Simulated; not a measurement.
# CSO: reading a Seebeck plot

CSO (space group R3m, No. 160); a = 6.499 Å and c = 5.986 Å. Bands from the unnamed code (PBEsol, 12 × 12 × 12 k-points) were interpolated to a fine mesh. Transport follows from them with one relaxation time τ for all states and with bands that stay as they are when carriers are added.

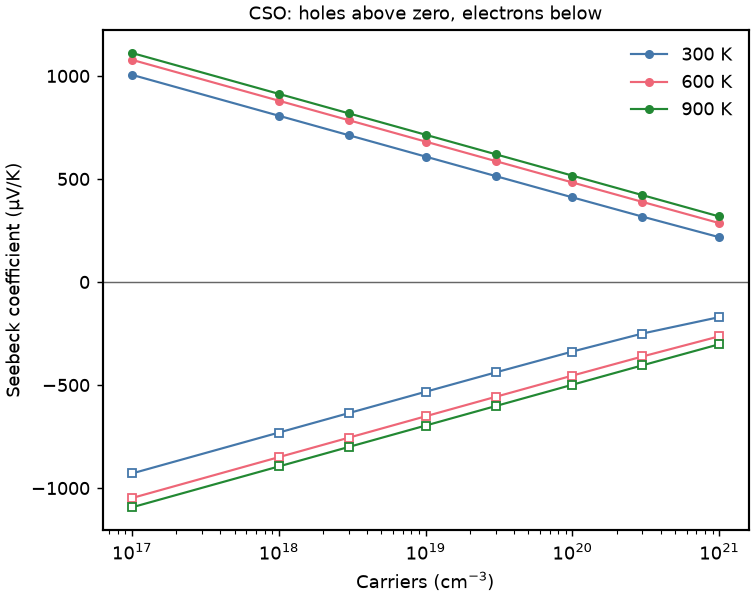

**Which carriers give the larger |S| at 300 K and 10²⁰ cm⁻³?** Holes: 411 µV/K against 338 µV/K.

**What is S of electrons at 10¹⁹ cm⁻³ and 300 K?** About −533 µV/K.

**What does heating to 900 K do to it?** |S| rises to 697 µV/K.

**Why does |S| fall with doping?** More carriers bring the Fermi level closer to the band of the electrons or into it, so that each carries less energy relative to the Fermi level.

A crystal with so wide a gap can hardly be doped like this; the curves show what its bands alone would give. The structure is taken as given: this run doesn't tell whether it is the form that the compound takes at room conditions.

Values given without a source come from calculations.

Measured cost of this study's runs, whether or not they are used above (unnamed code, PBEsol, CSO, 3 atoms, k-mesh 6×6×6, cutoff 420 eV), all on 4 threads of Arm Neoverse V2, shared host:

| run | dense mesh | runs | wall time |
| --- | --- | --- | --- |
| SCF | – | 1 | 1.5 s |
| cell relaxation | – | 3 | 4 to 9.3 s each |
| SCF, dense-mesh levels and bands, from a saved state | 12×12×12 | 1 | 5.3 s |
| SCF and states at listed k-points, from a saved state | – | 3 | 1.5 to 4.3 s each |

Each time is that of one step. Some steps read the files of earlier runs, which need not all be listed here.
